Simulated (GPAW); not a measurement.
# Band structure of NaH

NaH, cubic, space group Fm3̄m (No. 225); a = 4.773 Å. The plot shows bands calculated in GPAW with the LDA functional (a plane-wave cutoff of 600 eV). Dots are the computed points. Zero is the top of the valence band.

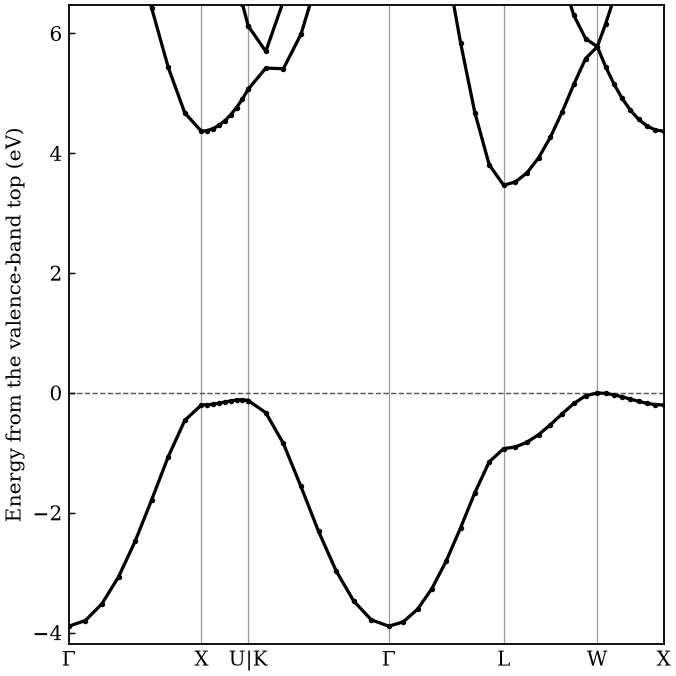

Along this path the valence-band top lies at W and the conduction-band bottom at L. That makes an indirect gap of 3.47 eV. Vertical transitions start at 4.40 eV, at L. The uppermost valence band stands alone and spans 3.9 eV. LDA as a rule gives too small a gap, so the measured one is probably larger.

```
point  highest filled (eV)  lowest empty (eV)  difference (eV)
    Γ                −3.89              10.72            14.61
    X                −0.20               4.37             4.57
    U                −0.13               5.07             5.20
    K                −0.13               5.07             5.20
    L                −0.93               3.47             4.40
    W                 0.00               5.78             5.78
```

Some of these levels lie outside the frame of the plot.

Wall times in the study that this comes from, which may hold more runs than are used here (GPAW, LDA, NaH, 2 atoms, cutoff 600 eV), all on 4 MPI ranks of Arm Neoverse V1, shared host:

| run | k-mesh | wall time |
| --- | --- | --- |
| SCF | 8×8×8 | 4.3 s |
| bands | – | 4.5 s |

Each time is that of one step. Some steps read the files of earlier runs, which need not all be listed here.
